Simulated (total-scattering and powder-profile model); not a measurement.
# Pair distribution function of Ba₂CoGe₂O₇

Ba₂CoGe₂O₇ in the tetragonal space group P4̄2₁m, a = 8.392 Å and c = 5.561 Å. The reduced pair distribution function G(r) below was computed from this structure for neutrons, with data up to Q = 35 Å⁻¹.

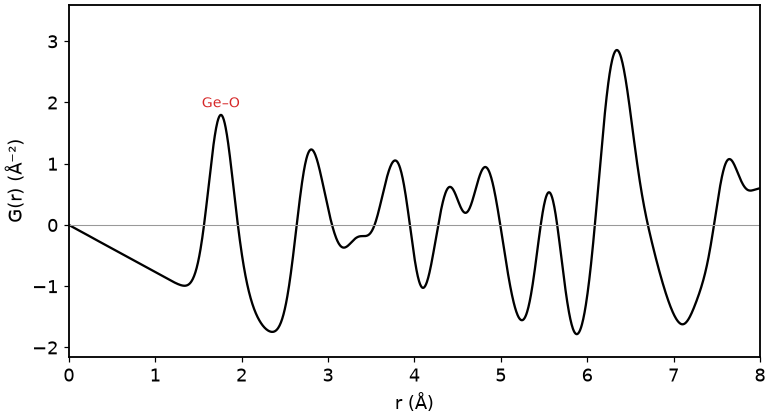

Ge–O pairs make the first peak, at 1.76 Å. In the structure Ge has four O neighbours at 1.72 to 1.79 Å. Co–O pairs at 1.98 Å lie under the same peak or beside it. Next come Ba–O pairs at 2.68 to 2.84 Å and O–O pairs at 2.73 to 2.99 Å. Below the first distance there are no pairs, so G(r) falls along −4πρ₀r, here with ρ₀ = 0.061 atoms/Å³.
